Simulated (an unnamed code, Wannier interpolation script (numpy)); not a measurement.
**Strain and the Hall conductivities of LuP**

How sensitive is the Hall response of LuP to the lattice?

Main program and level: unnamed code; LDA, plane waves, spinors with spin–orbit coupling; Wannier interpolation.

## 1. Set-up

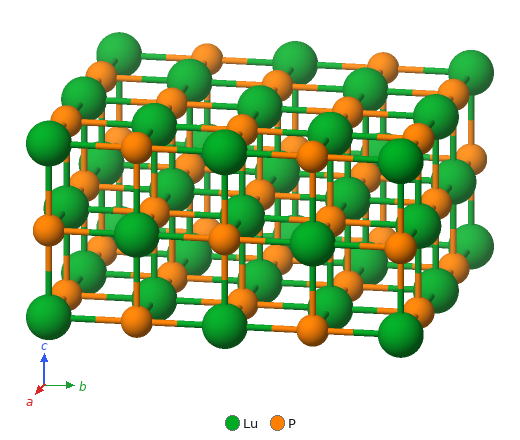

Start, viewed slightly off an axis; lutetium green, phosphorus orange. 2×2×1 cells are drawn. This picture shows the conventional cell, with its axes. Some periodic images of atoms are drawn too.

The cell is taken from the Materials Project. The cell comes from a database of computed structures and need not be a phase that has been made.

## 2. Self-consistent run, the unnamed code

Without spin–orbit coupling the spin Hall conductivity of a non-magnetic crystal vanishes, so the run uses two-component states. It also sets the energy scale for the windows of the Wannier step. A path through the zone is solved too, as a test for the model.

input.yaml

```yaml
crystal:
  lattice:
    - [0.0, 2.7618574834, 2.7618574834]
    - [2.7618574834, 0.0, 2.7618574834]
    - [2.7618574834, 2.7618574834, 0.0]
  atoms:
    - { symbol: Lu, position: [0.0, 0.0, 0.0] }
    - { symbol: P, position: [0.5, 0.5, 0.5] }
kpoints:
  mp_grid: { grid: [7, 7, 7] }
  band_path:
    path:
      - [0.0, 0.0, 0.0]
      - [0.5, 0.0, 0.5]
      - [0.625, 0.25, 0.625]
      - [0.375, 0.375, 0.75]
      - [0.0, 0.0, 0.0]
      - [0.5, 0.5, 0.5]
    npoints: 15
scf:
  occupations: { method: fermi_dirac, width: 0.05 }
  n_extra_bands: 20
  max_iter: 120
hamiltonian:
  xc: lda
magnetization:
  noncollinear: true
  spin_orbit: true
output:
  write_bands: true
  eigenvalues: true
checkpoint:
  write: ck
```

Launch:

```sh
$ dft run input.yaml --threads 4 --pin off --max-ram 9216MiB --backend cpu --events-out ev --progress --plain --runs-dir out
```

Numbers of over 12 decimals in the logs are rounded to 6 here.

What it wrote:

```text
scf.n_extra_bands = 20 over 30 filled bands (N_el = 30.0): the run solves 50 bands
Engine: dft, x86_64-unknown-linux-gnu
Pseudopotentials: kind: paw_fr
Pseudopotential: Lu, paw_fr, valence charge 25, recommended cutoff 420 eV (normal), Lu.paw#standard-fr
Pseudopotential: P, paw_fr, valence charge 5, recommended cutoff 420 eV (normal), P.paw#standard-fr
Functional definition: SPW92
[...]
k-point 0: bands = [... 26 lower, 12.9401, 12.9401, 12.9401, 12.9401, 13.6902, 13.6902, 13.6902, 13.6902, ... 16 higher]
  k-point 1: bands = [... 26 lower, 11.8522, 11.8522, 11.8685, 11.8685, 14.1450, 14.1450, 14.2060, 14.2060, ... 16 higher]
  k-point 2: bands = [... 26 lower, 10.7797, 10.7797, 10.7936, 10.7936, 14.7218, 14.7218, 15.2252, 15.2252, ... 16 higher]
  k-point 19: bands = [... 26 lower, 9.5039, 9.5039, 10.2491, 10.2491, 14.6109, 14.6109, 15.9930, 15.9930, ... 16 higher]
[key lines of the parts left out:]
SCF converged after 8 iterations
Magnetization: |M| = 0.0000 μB,  M = (+0.0000, +0.0000, +0.0000) μB
Free energy (F): -15238.555595 eV
Fermi energy:    12.148576 eV
```

Run time: 7.8 s. Hardware: 4 threads of Intel Xeon Platinum 8488C (Sapphire Rapids), shared host; peak memory 0.57 GiB.

This step gave:

```yaml
fermi_energy: 12.15 eV
```

The run, held to time reversal, converged; its Fermi energy lies at 12.15 eV on this program's zero.

## 3. The Wannier set

Hall sums need up to millions of k-points, far too many to solve directly. Wannier functions carry the Hamiltonian from a coarse mesh to any point. States in the frozen window are kept exactly on the mesh, and the wide outer window gives the s and p orbitals states to project on.

Trial orbitals: Lu 6s, Lu 6p, Lu 5d, Lu 4f, P 3s and P 3p (40 spinor functions). The windows are counted from the Fermi energy of the run before: outer to 32.6 eV above it, frozen to 3.0 eV.

input.yaml, the sections that differ from step 2:

```yaml
kpoints:
  mp_grid: { grid: [7, 7, 7] }
checkpoint:
  read: ck
output:
  wannier:
    kmesh: [4, 4, 4]
    projections:
      - { species: Lu, l: s, shell: 6 }
      - { species: Lu, l: p, shell: 6 }
      - { species: Lu, l: d, shell: 5 }
      - { species: Lu, l: f, shell: 4 }
      - { species: P, l: s, shell: 3 }
      - { species: P, l: p, shell: 3 }
    seedname: w
    disentanglement: { window: [1.06, 44.76], frozen_window: [1.06, 15.15] }
# crystal, scf, hamiltonian, magnetization: as in step 2
```

What it wrote:

```text
Lu: projections on atomic orbitals take those of the free atom [Kr 4d10] 4f14 5s2 5p6 5d1 6s2, of charge +0.00 (hamiltonian.pseudopotentials.projection_atoms); the dataset's partial waves leave at most 6.8e-7 of an orbital's norm unspanned inside its sphere
[...]
k-point 0: bands = [... 26 lower, 12.9401, 12.9401, 12.9401, 12.9401, 13.6902, 13.6902, 13.6902, 13.6902, ... 16 higher]
  k-point 1: bands = [... 26 lower, 11.8522, 11.8522, 11.8685, 11.8685, 14.1450, 14.1450, 14.2060, 14.2060, ... 16 higher]
  k-point 2: bands = [... 26 lower, 10.7797, 10.7797, 10.7936, 10.7936, 14.7218, 14.7218, 15.2251, 15.2251, ... 16 higher]
  k-point 19: bands = [... 26 lower, 9.5039, 9.5039, 10.2491, 10.2491, 14.6109, 14.6109, 15.9930, 15.9930, ... 16 higher]
[key lines of the parts left out:]
SCF converged after 2 iterations
Magnetization: |M| = 0.0000 μB,  M = (+0.0000, +0.0000, +0.0000) μB
Free energy (F): -15238.555595 eV
Fermi energy:    12.148573 eV
```

Elapsed: 8.4 s, on 4 threads; peak memory 0.64 GiB; 23 s of CPU time.

The run warns that some states missed the solver's threshold; the test on the path below shows whether that reached the model.

The run wrote the overlaps, projections and energies for the next step.

## 4. Berry-phase sums

Now the model is summed over the zone. Several meshes show the convergence; the finer ones use the symmetry of the state to skip equivalent points.

A script picks the subspace from the projections, lowers the spread by a short descent, and takes spin and orbital operators from the orthonormalised projections. Pairs of states closer than 0.02 eV are damped in the spin and orbital sums (the key broadening serves the optics alone). Meshes are rounded to multiples of the Wannier mesh, and the results are averaged over the point group, which imposes its zeros and equalities. The tops of the windows are set anew from the energies on the Wannier mesh. The key l_leaves_out drops the listed p shells from the orbital operator. 

berry.in

```
seed = w
model = projections
fermi_energy = 12.14858
temperature = 300
threads = 4
electrons = 22
meshes = 24 24 24  52 52 52  80 80 80
reduce_mesh = true
outer_window = 1.06 41.46
frozen_window = 1.06 15.15
subspace_iterations = 15
spread_steps = 150
start = atomic
l_leaves_out = 2  # p shells of the metals
broadening = 0.2
bands_file = bands.tsv
path = 0 0 0  0.5 0 0.5  0.625 0.25 0.625  0.375 0.375 0.75  0 0 0  0.5 0.5 0.5
check_window = 1.5
```

Launch:

```sh
$ python berry.py berry.in
```

What it wrote:

```text
Wannier interpolation of Berry-phase quantities

 bands 84, functions 40, k-points 64 (4 4 4), neighbours 8
 states in the outer window: 66 to 74; frozen: 22 to 32
 subspace: Omega_I = 29.2421 A^2 after 15 iterations; least singular value of the projections 1.04e-01; spread descent 24 steps; share on the trial orbitals 0.9915
 total spread 50.1724 A^2
   n      centre (A)                     spread (A^2)
   1    0.0000    0.0000    0.0000     2.4021
   2    0.0000    0.0000    0.0000     2.4021
   3    0.0000    0.0000    0.0000     2.7304
   4    0.0000    0.0000    0.0000     2.7304
   5    0.0000    0.0000    0.0000     2.7305
   6    0.0000    0.0000    0.0000     2.7305
[...]
sums are averaged over 96 operations of the point group (48 with time reversal)
 Fermi level of the model for 22 electrons at 300 K: 12.2352 eV (+87 meV from the typed one)

 bands on the path within 1.5 eV of the Fermi level: miss against the run's own, r.m.s. 52.7 meV, largest 266 meV (542 levels)
 model ready after 12 s

 anomalous Hall conductivity at the Fermi level (S/cm)
   mesh            T = 0: yz          zx          xy    |  T: yz          zx          xy       seconds   points summed
   24   24   24          0.0         0.0         0.0  |         0.0         0.0         0.0      19.9     13824
   52   52   52          0.0         0.0         0.0  |         0.0         0.0         0.0       7.7      5376
   80   80   80          0.0         0.0         0.0  |         0.0         0.0         0.0      22.0     16384
 mesh 24 24 24: spin Hall z:xy x:yz y:zx      -6.6      -6.6      -6.6; orbital    -339.1    -339.1    -339.1; Nernst   0.000   0.000   0.000
 mesh 52 52 52: spin Hall z:xy x:yz y:zx      -1.6      -1.6      -1.6; orbital    -344.9    -344.9    -344.9; Nernst   0.000   0.000   0.000
 mesh 80 80 80: spin Hall z:xy x:yz y:zx      -0.9      -0.9      -0.9; orbital    -344.1    -344.1    -344.1; Nernst   0.000   0.000   0.000
 largest part removed by the averaging on the shifted mesh 24 24 24 (noise of model and mesh): ahc 0, shc 2, ohc 11

 at the Fermi level, T = 300 K: states below 22.000, density of states 0.235 /eV a cell
[...]
plasma energies xx yy zz (eV):    2.888    2.888    2.888
[...]
spin Hall conductivity ((hbar/e) S/cm); rows current, columns field
   x         0.0        0.0        0.0
             0.0        0.0       -0.9
             0.0        0.9        0.0
   y         0.0        0.0        0.9
             0.0        0.0        0.0
            -0.9        0.0        0.0
   z         0.0       -0.9        0.0
             0.9        0.0        0.0
             0.0        0.0        0.0
 orbital (atom-centred) Hall conductivity ((hbar/e) S/cm); rows current, columns field
   x         0.0        0.0        0.0
             0.0        0.0     -344.1
             0.0      344.1        0.0
   y         0.0        0.0      344.1
             0.0        0.0        0.0
          -344.1        0.0        0.0
   z         0.0     -344.1        0.0
           344.1        0.0        0.0
             0.0        0.0        0.0
[...]
done after 62 s
```

The job ended after 63 s (4 threads; peak memory 0.43 GiB).

The model misses the run's bands near the Fermi energy by more than 50 meV r.m.s. or 400 meV, so its sums are not taken as properties.

Numbers from this step:

```
least singular value of the projections            : 0.1040
miss along the path near the Fermi energy, r.m.s.  : 0.05271 eV
miss along the path near the Fermi energy, largest : 0.2663 eV
```

## 5. SCF on spinors, the unnamed code

The cell is changed (volume strain -0.060, counted from the unstrained cell), and the chain is run anew.

The cell differs from the one that the last finished run ended in (a 3.906 → 3.826 Å, b 3.906 → 3.826 Å, c 3.906 → 3.826 Å).

input.yaml, the sections that differ from step 3:

```yaml
crystal:
  lattice:
    - [0.0, 2.70547722, 2.70547722]
    - [2.70547722, 0.0, 2.70547722]
    - [2.70547722, 2.70547722, 0.0]
  atoms:
    - { symbol: Lu, position: [0.0, 0.0, 0.0] }
    - { symbol: P, position: [0.5, 0.5, 0.5] }
kpoints:
  mp_grid: { grid: [7, 7, 7] }
  band_path:
    path:
      - [0.0, 0.0, 0.0]
      - [0.5, 0.0, 0.5]
      - [0.625, 0.25, 0.625]
      - [0.375, 0.375, 0.75]
      - [0.0, 0.0, 0.0]
      - [0.5, 0.5, 0.5]
    npoints: 15
output:
  write_bands: true
  eigenvalues: true
checkpoint:
  write: ck
# scf, hamiltonian, magnetization: as in step 3
```

Launch:

```sh
$ dft run input.yaml --threads 4 --pin off --max-ram 9216MiB --backend cpu --events-out ev --progress --plain --runs-dir out
```

What it wrote:

```text
[...]
Crystal: 2 atoms, lattice volume = 39.606 Å³
Basis set: ecut = 420 eV, 749 PW (Γ)
Bands: 50, of which v1, the nominal top of the filled ones, is band 30 counted from 1 (29 counted from 0)
Symmetry: 48 space group operations + 48 with time reversal
[...]
k-points: 20 of 343
Projection manifold: j_resolved (fully-relativistic pseudo-atomic orbitals)
[...]
k-point 0: bands = [... 26 lower, 14.0080, 14.0080, 14.0080, 14.0080, 14.5886, 14.5886, 14.5886, 14.5886, ... 16 higher]
  k-point 1: bands = [... 26 lower, 12.7984, 12.7984, 12.8077, 12.8077, 15.0996, 15.0996, 15.1432, 15.1432, ... 16 higher]
  k-point 2: bands = [... 26 lower, 11.6391, 11.6391, 11.6587, 11.6587, 15.7697, 15.7697, 16.2398, 16.2398, ... 16 higher]
  k-point 19: bands = [... 26 lower, 10.3765, 10.3765, 11.1363, 11.1363, 15.6261, 15.6261, 17.0940, 17.0940, ... 16 higher]
[key lines of the parts left out:]
SCF converged after 9 iterations
Magnetization: |M| = 0.0000 μB,  M = (+0.0000, +0.0000, +0.0000) μB
Free energy (F): -15238.621095 eV
Fermi energy:    13.063234 eV
```

Elapsed: 7.1 s, on 4 threads; peak memory 0.56 GiB; 25 s of CPU time.

This step gave:

| Item | Value |
| --- | --- |
| Fermi energy | 13.06 eV |

The run, held to time reversal, converged; its Fermi energy lies at 13.06 eV on this program's zero.

## 6. Overlaps and projections

The Wannier step is made anew for this run.

Trial orbitals: Lu 6s, Lu 6p, Lu 5d, Lu 4f, P 3s and P 3p (40 spinor functions). The windows are counted from the Fermi energy of the run before: outer to 34.0 eV above it, frozen to 3.0 eV.

input.yaml, the sections that differ from step 5:

```yaml
kpoints:
  mp_grid: { grid: [7, 7, 7] }
checkpoint:
  read: ck
output:
  wannier:
    kmesh: [5, 5, 5]
    projections:
      - { species: Lu, l: s, shell: 6 }
      - { species: Lu, l: p, shell: 6 }
      - { species: Lu, l: d, shell: 5 }
      - { species: Lu, l: f, shell: 4 }
      - { species: P, l: s, shell: 3 }
      - { species: P, l: p, shell: 3 }
    seedname: w
    disentanglement:
      window: [1.73, 47.05]
      frozen_window: [1.73, 16.06]
      conv_tol: 1.0e-07
      mix: 0.5
    minimise: true
    conv_tol: 1.0e-05
    max_iter: 1500
    write_tb: true
# crystal, scf, hamiltonian, magnetization: as in step 5
```

What it wrote:

```text
[...]
Crystal: 2 atoms, lattice volume = 39.606 Å³
Basis set: ecut = 420 eV, 749 PW (Γ)
Bands: 50, of which v1, the nominal top of the filled ones, is band 30 counted from 1 (29 counted from 0)
Symmetry: 48 space group operations + 48 with time reversal
[...]
k-points: 20 of 343
Projection manifold: j_resolved (fully-relativistic pseudo-atomic orbitals)
[...]
WARN: <dir> 1616 periodic images of 1564 elements of H(R) lie 4.88e-4 to 1.95e-3 Å beyond their element's nearest image, near the 9.77e-4 Å window within which an element is shared among its images; whether they share it moves the interpolated H(k) by 1.8e-2 eV (Frobenius norm, root mean square over the Brillouin zone); at the model's own mesh points H(k) does not change
[key lines of the parts left out:]
SCF converged after 2 iterations
Magnetization: |M| = 0.0000 μB,  M = (+0.0000, +0.0000, +0.0000) μB
Free energy (F): -15238.621095 eV
Fermi energy:    13.063230 eV
```

Run time: 27 s. Hardware: 4 threads; peak memory 0.78 GiB; 75 s of CPU time.

This step gave:

- gauge-invariant spread: 29.09 Å²
- total spread: 36.09 Å²
- line searches of the spread: 66
- subspace iterations: 128
- mean miss of frozen states between mesh points: 0.01222 eV

The run warns that some states missed the solver's threshold; the test on the path below shows whether that reached the model.

## 7. Berry-phase sums

The script again builds its own model from the overlaps and sums it.

berry.in

```
seed = w
model = projections
fermi_energy = 13.06323
temperature = 300
threads = 4
electrons = 22
meshes = 25 25 25  55 55 55  80 80 80
reduce_mesh = true
outer_window = 1.73 43.61
frozen_window = 1.73 16.06
subspace_iterations = 15
spread_steps = 150
start = atomic
broadening = 0.2
bands_file = bands.tsv
path = 0 0 0  0.5 0 0.5  0.625 0.25 0.625  0.375 0.375 0.75  0 0 0  0.5 0.5 0.5
check_window = 1.5
```

Launch:

```sh
$ python berry.py berry.in
```

What it wrote:

```text
Wannier interpolation of Berry-phase quantities

 bands 84, functions 40, k-points 125 (5 5 5), neighbours 8
 states in the outer window: 64 to 74; frozen: 22 to 32
 subspace: Omega_I = 30.0816 A^2 after 15 iterations; least singular value of the projections 9.22e-02; spread descent 28 steps; share on the trial orbitals 0.9919
 total spread 51.6429 A^2
   n      centre (A)                     spread (A^2)
   1    0.0000    0.0000    0.0000     2.4543
   2    0.0000    0.0000    0.0000     2.4543
   3    0.0000    0.0000    0.0000     2.8391
   4    0.0000    0.0000    0.0000     2.8391
   5    0.0000    0.0000    0.0000     2.8391
   6    0.0000    0.0000    0.0000     2.8391
[...]
sums are averaged over 96 operations of the point group (48 with time reversal)
 Fermi level of the model for 22 electrons at 300 K: 13.1682 eV (+105 meV from the typed one)

 bands on the path within 1.5 eV of the Fermi level: miss against the run's own, r.m.s. 22.6 meV, largest 76 meV (550 levels)
 model ready after 21 s

 anomalous Hall conductivity at the Fermi level (S/cm)
   mesh            T = 0: yz          zx          xy    |  T: yz          zx          xy       seconds   points summed
   25   25   25          0.0         0.0         0.0  |         0.0         0.0         0.0      21.3     15625
   55   55   55          0.0         0.0         0.0  |         0.0         0.0         0.0       9.3      7000
   80   80   80          0.0         0.0         0.0  |         0.0         0.0         0.0      25.9     18125
 mesh 25 25 25: spin Hall z:xy x:yz y:zx     -49.3     -49.3     -49.3; orbital    -307.2    -307.2    -307.2; Nernst   0.000   0.000   0.000
 mesh 55 55 55: spin Hall z:xy x:yz y:zx     -50.0     -50.0     -50.0; orbital    -305.5    -305.5    -305.5; Nernst   0.000   0.000   0.000
 mesh 80 80 80: spin Hall z:xy x:yz y:zx     -49.7     -49.7     -49.7; orbital    -304.1    -304.1    -304.1; Nernst   0.000   0.000   0.000
 largest part removed by the averaging on the shifted mesh 25 25 25 (noise of model and mesh): ahc 0, shc 18, ohc 17

 at the Fermi level, T = 300 K: states below 22.000, density of states 0.247 /eV a cell
[...]
plasma energies xx yy zz (eV):    3.085    3.085    3.085
[...]
spin Hall conductivity ((hbar/e) S/cm); rows current, columns field
   x         0.0        0.0        0.0
             0.0        0.0      -49.7
             0.0       49.7        0.0
   y         0.0        0.0       49.7
             0.0        0.0        0.0
           -49.7        0.0        0.0
   z         0.0      -49.7        0.0
            49.7        0.0        0.0
             0.0        0.0        0.0
 orbital (atom-centred) Hall conductivity ((hbar/e) S/cm); rows current, columns field
   x         0.0        0.0        0.0
             0.0        0.0     -304.1
             0.0      304.1        0.0
   y         0.0        0.0      304.1
             0.0        0.0        0.0
          -304.1        0.0        0.0
   z         0.0     -304.1        0.0
           304.1        0.0        0.0
             0.0        0.0        0.0
[...]
done after 78 s
```

Run time: 78 s. Hardware: 4 threads; peak memory 0.64 GiB; 4 min of CPU time.

Counting electrons on the dense mesh moves the Fermi energy by +105 meV from the typed one; the mesh and smearing of the self-consistent run and the miss of the model all enter. All sums of the script use the moved value.

The model follows the run's bands within 1.5 eV of the Fermi energy to 23 meV r.m.s. and 76 meV at worst, inside the 50 and 400 meV that were set as limits.

On the meshes from coarse to fine the spin Hall component z:xy at 300 K reads -49, -50 and -50 (hbar/e) S/cm. The last step changes it by under 1 %, so at the Fermi energy the sum has settled for this model.

## 8. SCF on spinors, the unnamed code

The cell is changed (axial strain -0.040, counted from the unstrained cell), and the chain is run anew.

The cell differs from the one that the last finished run ended in (a 3.826 → 3.870 Å, b 3.826 → 3.870 Å, c 3.826 → 3.986 Å, α 60.0 → 59.0°, β 60.0 → 59.0°, γ 60.0 → 62.0°).

input.yaml, the sections that differ from step 6:

```yaml
crystal:
  lattice:
    - [0.0, 2.81880899, 2.65138318]
    - [2.81880899, 0.0, 2.65138318]
    - [2.81880899, 2.81880899, 0.0]
  atoms:
    - { symbol: Lu, position: [0.0, 0.0, 0.0] }
    - { symbol: P, position: [0.5, 0.5, 0.5] }
kpoints:
  mp_grid: { grid: [7, 7, 7] }
  band_path:
    path:
      - [0.0, 0.0, 0.0]
      - [0.0, 0.5, 0.5]
      - [0.25, 0.75, 0.5]
      - [0.0, 0.5, 0.0]
      - [0.0, 0.0, 0.0]
      - [0.5, 0.5, 0.0]
    npoints: 15
output:
  write_bands: true
  eigenvalues: true
checkpoint:
  write: ck
# scf, hamiltonian, magnetization: as in step 6
```

Launch:

```sh
$ dft run input.yaml --threads 4 --pin off --max-ram 9216MiB --backend cpu --events-out ev --progress --plain --runs-dir out
```

What it wrote:

```text
[...]
Crystal: 2 atoms, lattice volume = 42.134 Å³
Basis set: ecut = 420 eV, 829 PW (Γ)
Bands: 50, of which v1, the nominal top of the filled ones, is band 30 counted from 1 (29 counted from 0)
Symmetry: 16 space group operations + 16 with time reversal
[...]
k-points: 40 of 343
Projection manifold: j_resolved (fully-relativistic pseudo-atomic orbitals)
[...]
k-point 0: bands = [... 26 lower, 12.8695, 12.8695, 13.0383, 13.0383, 13.5164, 13.5164, 13.6162, 13.6162, ... 16 higher]
  k-point 1: bands = [... 26 lower, 11.7780, 11.7780, 11.9259, 11.9259, 14.0653, 14.0653, 14.1938, 14.1938, ... 16 higher]
  k-point 2: bands = [... 26 lower, 10.7196, 10.7196, 10.8151, 10.8151, 14.7147, 14.7147, 15.1750, 15.1750, ... 16 higher]
  k-point 39: bands = [... 26 lower, 10.1482, 10.1482, 11.0583, 11.0583, 12.5679, 12.5679, 15.9758, 15.9758, ... 16 higher]
[key lines of the parts left out:]
SCF converged after 8 iterations
Magnetization: |M| = 0.0000 μB,  M = (+0.0000, +0.0000, +0.0000) μB
Free energy (F): -15238.496781 eV
Fermi energy:    12.191950 eV
```

Wall time 7.8 s (4 threads); peak memory 0.61 GiB.

This step gave:

```
Fermi energy : 12.19 eV
```

The run, held to time reversal, converged; its Fermi energy lies at 12.19 eV on this program's zero.

(Continued in part 2 of 2.)

[Logs and program files are shortened in this print: banners, set-up blocks, solver, clock and traceback lines can be left out without a mark of their own.]

[Logs are printed without paths, hosts, clocks, repeated set-up lines and the standing remarks that a program may print on its own settings, such as how far it seeks lower states.]

[Hosts, paths, dates, database ids (printed as entryN), source tags and the programs' standing remarks are cut or masked in the printed files.]

[Where a cell is said to come from a database of computed structures, the database is the Materials Project.]

[Lattice constants of own cells that a recipe calls measured were typed without a cited source.]
